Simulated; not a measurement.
# NaB: a two-dimensional strain map, part 2 of 2

The task, for NaB: map the energy over biaxial and axial strain.

DFT PBEsol, scalar-relativistic, plane waves, PAW. Earlier steps stand in the parts before.

**14. At p = 0.030, q = -0.030**

File input.yaml:

```yaml
crystal:
  lattice:
    - [0.0, 2.76438507, 2.60335293]
    - [2.76438507, 0.0, 2.60335293]
    - [2.76438507, 2.76438507, 0.0]
  atoms:
    - { symbol: Na, position: [0.0, 0.0, 0.0] }
    - { symbol: B, position: [0.5, 0.5, 0.5] }
basis:
  ecutwfc: 420
kpoints:
  mp_grid: { grid: [16, 16, 16] }
hamiltonian:
  xc: pbesol
scf:
  occupations: { method: gaussian, width: 0.15 }
output:
  forces: true
  stress: true
  eigenvalues: true
```

Launch:

```
$ dft run input.yaml --threads 1 --pin off --max-ram 1228MiB --backend cpu --events-out ev --progress --plain --runs-dir out
```

What it wrote (excerpt; [...] marks lines left out):

```text
Warning: RAYON_NUM_THREADS=1 ignored (pool sized by the plan → 1); use --threads N
[...]
Pseudopotentials: kind: paw
Pseudopotential: Na, paw, valence charge 9, recommended cutoff 420 eV (normal), Na.paw
Pseudopotential: B, paw, valence charge 3, recommended cutoff 420 eV (normal), B.paw
Functional definition: PBEsol
[...]
Crystal: 2 atoms, lattice volume = 39.789 Å³
[...]
  atom   1  Na    -0.00000000     0.00000000     0.00000000
  atom   2  B      0.00000000     0.00000000     0.00000000
[...]
--- Stress (GPa, compression-positive) ---
       -2.904045       0.000000       0.000000
        0.000000      -2.904045       0.000000
        0.000000       0.000000       1.609893
  P = ⅓ Tr σ = -1.3994 GPa (-13.994 kbar)
--- Band table (eV; the first three rows and the last of 349) ---
  k-point 0: bands = ["-48.3684", "-20.4647", "-20.4509", "-20.4509", "-4.5891", "4.7762", "4.8395", "4.8395", "9.5666", "12.3850"]
[...]
```

Run time: 4 s. Hardware: 1 thread of an x86-64 CPU, shared host; peak memory 0.46 GiB.

**15. Point p = 0.030, q = 0.000**

input.yaml: that of step 14 with these lines changed.

```diff
@@ -2,4 +2,4 @@
   lattice:
-    - [0.0, 2.76438507, 2.60335293]
-    - [2.76438507, 0.0, 2.60335293]
+    - [0.0, 2.76438507, 2.683869]
+    - [2.76438507, 0.0, 2.683869]
     - [2.76438507, 2.76438507, 0.0]
```

Launch:

```
$ dft run input.yaml --threads 1 --pin off --max-ram 1228MiB --backend cpu --events-out ev --progress --plain --runs-dir out
```

What it wrote (excerpt; [...] marks lines left out):

```text
Warning: RAYON_NUM_THREADS=1 ignored (pool sized by the plan → 1); use --threads N
[...]
Pseudopotentials: kind: paw
Pseudopotential: Na, paw, valence charge 9, recommended cutoff 420 eV (normal), Na.paw
Pseudopotential: B, paw, valence charge 3, recommended cutoff 420 eV (normal), B.paw
Functional definition: PBEsol
[...]
Crystal: 2 atoms, lattice volume = 41.019 Å³
[...]
  atom   1  Na    -0.00000000     0.00000000    -0.00000000
  atom   2  B      0.00000000    -0.00000000     0.00000000
[...]
--- Stress (GPa, compression-positive) ---
       -2.805906       0.000000       0.000000
        0.000000      -2.805906       0.000000
        0.000000       0.000000      -0.906577
  P = ⅓ Tr σ = -2.1728 GPa (-21.728 kbar)
--- Band table (eV; the first three rows and the last of 349) ---
  k-point 0: bands = ["-48.5865", "-20.6761", "-20.6709", "-20.6709", "-4.6772", "4.5567", "4.5862", "4.5862", "9.1279", "12.1375"]
[...]
```

Run time: 3.7 s. Hardware: 1 thread of an x86-64 CPU, shared host; peak memory 0.45 GiB.

**16. A run with other settings**

File input.yaml:

```yaml
crystal:
  lattice:
    - [0.0, 5.22393062, 5.0717773]
    - [5.22393062, 0.0, 5.0717773]
    - [5.22393062, 5.22393062, 0.0]
  atoms:
    - { symbol: Na, position: [0.0, 0.0, 0.0] }
    - { symbol: B, position: [0.5, 0.5, 0.5] }
basis:
  ecutwfc: 420
kpoints:
  mp_grid: { grid: [16, 16, 16] }
hamiltonian:
  xc: pbesol
scf:
  occupations: { method: gaussian, width: 0.15 }
  max_iter: 80
output:
  forces: true
  eigenvalues: true
  stress: true
```

Launch:

```
$ dft run input.yaml --threads 1 --pin off --max-ram 1228MiB --backend cpu --events-out ev --progress --plain --runs-dir out
```

What it wrote (excerpt; [...] marks lines left out):

```text
Warning: RAYON_NUM_THREADS=1 ignored (pool sized by the plan → 1); use --threads N
[...]
Pseudopotentials: kind: paw
Pseudopotential: Na, paw, valence charge 9, recommended cutoff 420 eV (normal), Na.paw
Pseudopotential: B, paw, valence charge 3, recommended cutoff 420 eV (normal), B.paw
Functional definition: PBEsol
[...]
Crystal: 2 atoms, lattice volume = 276.812 Å³
[...]
  atom   1  Na    -0.00000000     0.00000000     0.00000000
  atom   2  B      0.00000000     0.00000000    -0.00000000
[...]
--- Stress (GPa, compression-positive) ---
       -0.747904       0.000000       0.000000
        0.000000      -0.747904       0.000000
        0.000000       0.000000      -0.873275
  P = ⅓ Tr σ = -0.7897 GPa (-7.897 kbar)
--- Band table (eV; the first three rows and the last of 349) ---
  k-point 0: bands = ["-56.3533", "-28.4231", "-28.4231", "-28.4203", "-7.4947", "-1.9871", "-1.7764", "-1.7696", "-1.7696", "1.6988"]
[...]
```

It took 29 s on 1 thread of an x86-64 CPU, shared host; peak memory 1.1 GiB.

**17. Can this result be trusted?**

The run converged and reported no error. That alone doesn't make the input a sound one.

A unit slip: numbers in bohr are taken as ångström. The shortest distance in the input is 5.07 Å, between atoms 1 (Na) and 2 (B).

Remedy: divide the lengths by 1.8897.

| run | ending | energy change | pressure (GPa) | gap (eV) | force (eV/Å) | cycles | time |
| --- | --- | --- | --- | --- | --- | --- | --- |
| step 15 | converged | 0 | -2.2 | 0.00 | 0.00 | 6 | 3.7 s |
| altered | converged | +1.74 eV/atom | -0.8 | 0.00 | 0.00 | 10 | 29 s |

Changing the structure moves the energy by +1.74 eV/atom, and the pressure goes from -2.2 to -0.8 GPa. Cost: 10 SCF cycles against 6, 29 s against 3.7 s.

**18. At p = 0.030, q = 0.030**

input.yaml: that of step 15 with these lines changed.

```diff
@@ -2,4 +2,4 @@
   lattice:
-    - [0.0, 2.76438507, 2.683869]
-    - [2.76438507, 0.0, 2.683869]
+    - [0.0, 2.76438507, 2.76438507]
+    - [2.76438507, 0.0, 2.76438507]
     - [2.76438507, 2.76438507, 0.0]
@@ -20 +20,5 @@
   eigenvalues: true
+  write_density: true
+  write_potential: true
+  elf: true
+  volumetric_format: npy
```

Launch:

```
$ dft run input.yaml --threads 1 --pin off --max-ram 1228MiB --backend cpu --events-out ev --progress --plain --runs-dir out
```

What it wrote (excerpt; [...] marks lines left out):

```text
[...]
SCF converged after 6 iterations
Free energy (F): -1624.635884 eV
[...]
E sigma→0 (E₀):  -1624.629342 eV
Entropy (-TS):   -0.013085 eV (-6.542 meV/atom)
Fermi energy:    2.134826 eV
[...]
--- Forces (eV/Å), atoms counted from 1 ---
  atom   1  Na    -0.00000000     0.00000000     0.00000000
  atom   2  B      0.00000000    -0.00000000    -0.00000000
[...]
--- Stress (GPa, compression-positive) ---
       -2.733106      -0.000000       0.000000
        0.000000      -2.733106       0.000000
        0.000000       0.000000      -2.733106
  P = ⅓ Tr σ = -2.7331 GPa (-27.331 kbar)
--- Band table (eV; the first three rows and the last of 145) ---
  k-point 0: bands = ["-48.7962", "-20.8816", "-20.8816", "-20.8816", "-4.7602", "4.3474", "4.3474", "4.3474", "8.6944", "11.9140"]
[...]
```

It took 2.1 s on 1 thread of an x86-64 CPU, shared host; peak memory 0.39 GiB.

The maps below are laid out on this run's own conventional cell (a, b, c = 5.529, 5.529, 5.529 Å).

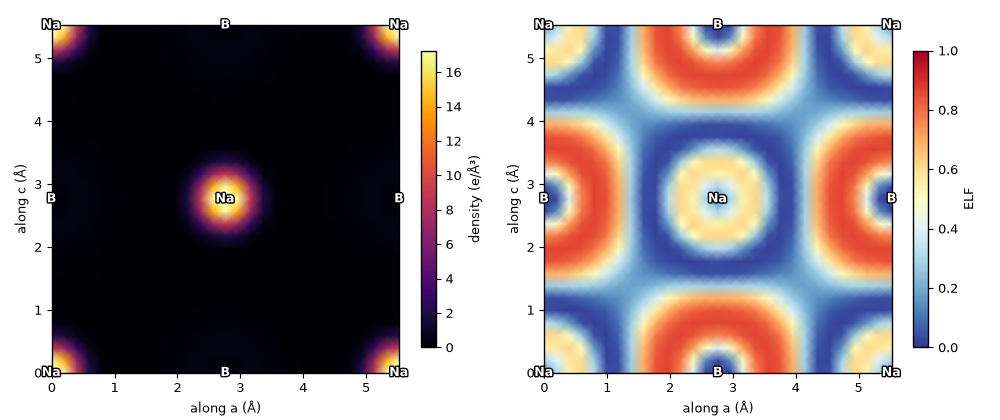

Density (left) and ELF (right) in a lattice plane of the grid's cell (edges 5.53 and 5.53 Å, at 0.000 of the third edge), which holds Na and B. Only atoms in the plane are labelled; the density scale stops at 17.25 e/Å³. Both are smooth fields of the valence electrons: close to the nuclei they are not physical.

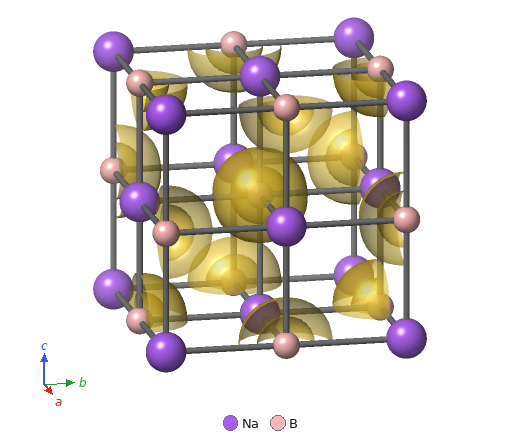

Surface of ELF = 0.81, drawn in one cell.

The highest ELF values outside the cores: 0.87 in the shell around B, 0.9 Å from B.

**19. Point p = -0.030, q = -0.015**

File input.yaml:

```yaml
crystal:
  lattice:
    - [0.0, 2.60335293, 2.643610965]
    - [2.60335293, 0.0, 2.643610965]
    - [2.60335293, 2.60335293, 0.0]
  atoms:
    - { symbol: Na, position: [0.0, 0.0, 0.0] }
    - { symbol: B, position: [0.5, 0.5, 0.5] }
basis:
  ecutwfc: 420
kpoints:
  mp_grid: { grid: [16, 16, 16] }
hamiltonian:
  xc: pbesol
scf:
  occupations: { method: gaussian, width: 0.15 }
output:
  forces: true
  stress: true
  eigenvalues: true
```

Launch:

```
$ dft run input.yaml --threads 1 --pin off --max-ram 1228MiB --backend cpu --events-out ev --progress --plain --runs-dir out
```

What it wrote (excerpt; [...] marks lines left out):

```text
Warning: RAYON_NUM_THREADS=1 ignored (pool sized by the plan → 1); use --threads N
[...]
Pseudopotentials: kind: paw
Pseudopotential: Na, paw, valence charge 9, recommended cutoff 420 eV (normal), Na.paw
Pseudopotential: B, paw, valence charge 3, recommended cutoff 420 eV (normal), B.paw
Functional definition: PBEsol
[...]
Crystal: 2 atoms, lattice volume = 35.834 Å³
[...]
  atom   1  Na     0.00000000     0.00000000    -0.00000000
  atom   2  B     -0.00000000    -0.00000000    -0.00000000
[...]
--- Stress (GPa, compression-positive) ---
        1.738451      -0.000000       0.000000
       -0.000000       1.738451       0.000000
        0.000000       0.000000       0.288492
  P = ⅓ Tr σ = 1.2551 GPa (12.551 kbar)
--- Band table (eV; the first three rows and the last of 349) ---
  k-point 0: bands = ["-47.5827", "-19.6720", "-19.6720", "-19.6675", "-4.2524", "5.7191", "5.7191", "5.7274", "11.3449", "13.5019"]
[...]
```

Wall time 3.1 s (1 thread of an x86-64 CPU, shared host); peak memory 0.45 GiB.

**20. Changing settings: ecutwfc 29.4 Ry, xc_grid 2**

input.yaml: that of step 19 with these lines changed.

```diff
@@ -9,3 +9,4 @@
 basis:
-  ecutwfc: 420
+  ecutwfc: "29.4 Ry"
+  xc_grid: 2
 kpoints:
@@ -18,3 +19,3 @@
   forces: true
+  eigenvalues: true
   stress: true
-  eigenvalues: true
```

Launch:

```
$ dft run input.yaml --threads 1 --pin off --max-ram 1228MiB --backend cpu --events-out ev --progress --plain --runs-dir out
```

What it wrote (excerpt; [...] marks lines left out):

```text
Warning: basis.ecutwfc = 400.00737781602356 eV is below the records' recommended 420 eV, and the density's cutoff is lower with it unless basis.ecutrho_ratio is high enough to keep the records' density cutoff: compare with a run at a higher cutoff
Warning: RAYON_NUM_THREADS=1 ignored (pool sized by the plan → 1); use --threads N
[...]
Pseudopotentials: kind: paw
Pseudopotential: Na, paw, valence charge 9, recommended cutoff 420 eV (normal), Na.paw
Pseudopotential: B, paw, valence charge 3, recommended cutoff 420 eV (normal), B.paw
Functional definition: PBEsol
[...]
E sigma→0 (E₀):  -1624.668959 eV
Entropy (-TS):   -0.012249 eV (-6.125 meV/atom)
Fermi energy:    3.135584 eV
[...]
--- Forces (eV/Å), atoms counted from 1 ---
  atom   1  Na     0.00000000     0.00000000     0.00000000
  atom   2  B     -0.00000000    -0.00000000    -0.00000000
[...]
--- Stress (GPa, compression-positive) ---
        1.744051      -0.000000       0.000000
       -0.000000       1.744051       0.000000
        0.000000       0.000000       0.294652
  P = ⅓ Tr σ = 1.2609 GPa (12.609 kbar)
--- Band table (eV; the first three rows and the last of 349) ---
  k-point 0: bands = ["-47.5827", "-19.6720", "-19.6720", "-19.6675", "-4.2524", "5.7196", "5.7196", "5.7279", "11.3448", "13.5022"]
[...]
```

It took 3.7 s on 1 thread of an x86-64 CPU, shared host; peak memory 0.44 GiB.

| run | ending | energy change | pressure (GPa) | gap (eV) | force (eV/Å) | cycles | time |
| --- | --- | --- | --- | --- | --- | --- | --- |
| step 19 | converged | 0 | 1.3 | 0.00 | 0.00 | 6 | 3.1 s |
| variant | converged | +0.4 meV/atom | 1.3 | 0.00 | 0.00 | 6 | 3.7 s |

Changing the cutoff leaves the energy as it was (+0.4 meV/atom).

**21. Point p = -0.030, q = 0.015**

input.yaml: that of step 19 with these lines changed.

```diff
@@ -2,4 +2,4 @@
   lattice:
-    - [0.0, 2.60335293, 2.643610965]
-    - [2.60335293, 0.0, 2.643610965]
+    - [0.0, 2.60335293, 2.724127035]
+    - [2.60335293, 0.0, 2.724127035]
     - [2.60335293, 2.60335293, 0.0]
```

Launch:

```
$ dft run input.yaml --threads 1 --pin off --max-ram 1228MiB --backend cpu --events-out ev --progress --plain --runs-dir out
```

What it wrote (excerpt; [...] marks lines left out):

```text
Warning: RAYON_NUM_THREADS=1 ignored (pool sized by the plan → 1); use --threads N
[...]
Pseudopotentials: kind: paw
Pseudopotential: Na, paw, valence charge 9, recommended cutoff 420 eV (normal), Na.paw
Pseudopotential: B, paw, valence charge 3, recommended cutoff 420 eV (normal), B.paw
Functional definition: PBEsol
[...]
Crystal: 2 atoms, lattice volume = 36.925 Å³
[...]
  atom   1  Na     0.00000000     0.00000000     0.00000000
  atom   2  B      0.00000000    -0.00000000    -0.00000000
[...]
--- Stress (GPa, compression-positive) ---
        1.667342      -0.000000       0.000000
       -0.000000       1.667342       0.000000
        0.000000       0.000000      -2.061057
  P = ⅓ Tr σ = 0.4245 GPa (4.245 kbar)
--- Band table (eV; the first three rows and the last of 349) ---
  k-point 0: bands = ["-47.8133", "-19.9046", "-19.9046", "-19.8941", "-4.3539", "5.4454", "5.4454", "5.4653", "10.7945", "13.0502"]
[...]
```

Run time: 3.9 s. Hardware: 1 thread of an x86-64 CPU, shared host; peak memory 0.44 GiB.

**22. Changed: ecutwfc 500 eV, scf.algorithm direct_min**

input.yaml: that of step 21 with these lines changed.

```diff
@@ -9,3 +9,3 @@
 basis:
-  ecutwfc: 420
+  ecutwfc: "500 eV"
 kpoints:
@@ -16,5 +16,6 @@
   occupations: { method: gaussian, width: 0.15 }
+  algorithm: direct_min
 output:
   forces: true
+  eigenvalues: true
   stress: true
-  eigenvalues: true
```

Launch:

```
$ dft run input.yaml --threads 1 --pin off --max-ram 1228MiB --backend cpu --events-out ev --progress --plain --runs-dir out
```

What it wrote (excerpt; [...] marks lines left out):

```text
Warning: RAYON_NUM_THREADS=1 ignored (pool sized by the plan → 1); use --threads N
[...]
Pseudopotentials: kind: paw
Pseudopotential: Na, paw, valence charge 9, recommended cutoff 420 eV (normal), Na.paw
Pseudopotential: B, paw, valence charge 3, recommended cutoff 420 eV (normal), B.paw
Functional definition: PBEsol
[...]
Crystal: 2 atoms, lattice volume = 36.925 Å³
[...]
  atom   1  Na     0.00000000    -0.00000000    -0.00000000
  atom   2  B      0.00000000     0.00000000    -0.00000000
[...]
--- Stress (GPa, compression-positive) ---
        1.667223      -0.000000       0.000000
       -0.000000       1.667223       0.000000
        0.000000       0.000000      -2.059767
  P = ⅓ Tr σ = 0.4249 GPa (4.249 kbar)
--- Band table (eV; the first three rows and the last of 349) ---
  k-point 0: bands = ["-47.8144", "-19.9058", "-19.9058", "-19.8954", "-4.3537", "5.4454", "5.4454", "5.4651", "10.7948", "13.0500"]
[...]
```

Run time: 11 s. Hardware: 1 thread of an x86-64 CPU, shared host; peak memory 0.59 GiB.

| run | ending | energy change | pressure (GPa) | gap (eV) | force (eV/Å) | cycles | time |
| --- | --- | --- | --- | --- | --- | --- | --- |
| step 21 | converged | 0 | 0.4 | 0.00 | 0.00 | 6 | 3.9 s |
| variant | converged | -0.5 meV/atom | 0.4 | 0.00 | 0.00 | 4 | 11 s |

Changing the cutoff and solver leaves the energy as it was (-0.5 meV/atom). Cost: 4 SCF cycles against 6, 11 s against 3.9 s.

**23. Results of the scan**

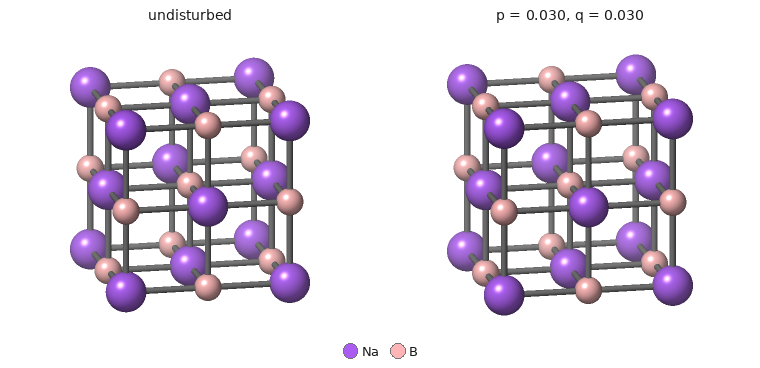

The undisturbed cell and the costliest point of the scan, at one scale, with neighbouring cells.

Energy above the undisturbed cell in meV/atom; points alike by symmetry are filled in, and a dash was not computed:

```csv
p \ q,-0.030,-0.015,0.000,0.015,0.030
-0.030,3.2,1.5,2.1,4.7,9.0
-0.015,–,–,–,–,–
0.000,1.1,–,0.0,–,7.1
0.015,–,–,–,–,–
0.030,15.4,–,14.3,–,21.4
```

Pressure in GPa:

| p \ q | -0.030 | -0.015 | 0.000 | 0.015 | 0.030 |
| --- | --- | --- | --- | --- | --- |
| -0.030 | 1.8 | 1.3 | 0.8 | 0.4 | 0.1 |
| -0.015 | – | – | – | – | – |
| 0.000 | -0.1 | – | -1.0 | – | -1.6 |
| 0.015 | – | – | – | – | – |
| 0.030 | -1.4 | – | -2.2 | – | -2.7 |

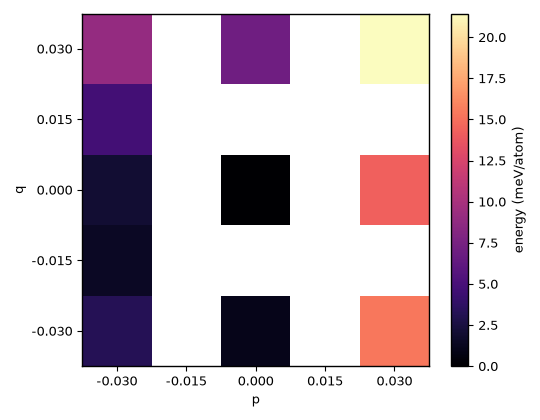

The energy map; blank cells were not computed.

**24. Results**

The summary covers parts 1 to 2.

| quantity | value |
| --- | --- |
| highest point | 21.4 meV/atom at (p, q) = (0.030, 0.030) |
| lowest point away from the origin | 1.1 meV/atom at (0.000, -0.030) |
| step 6, run with mp_grid.grid [24, 24, 24], occupations.method tetrahedron_uncorrected, width left out (against step 5) | +3.8 meV/atom |
| step 8, run with ecutwfc 800 eV, xc pbe, scf.algorithm density_mixing (against step 7) | converged; the pressure goes from 0.8 to 2.1 GPa |
| step 10, run with ecutwfc 30 meV (against step 9) | refused |
| step 16, run with an altered structure (against step 15) | converged, 10 SCF cycles; not a sound result |
| step 20, run with ecutwfc 29.4 Ry, xc_grid 2 (against step 19) | +0.4 meV/atom |
| step 22, run with ecutwfc 500 eV, scf.algorithm direct_min (against step 21) | -0.5 meV/atom |

**Reading.** The undisturbed cell is the lowest computed point. At |p| = |q| = 0.030, points where p and q have the same sign cost 12.3 meV/atom on average, those of opposite sign 12.2: the coupling between the plane and z is weak.
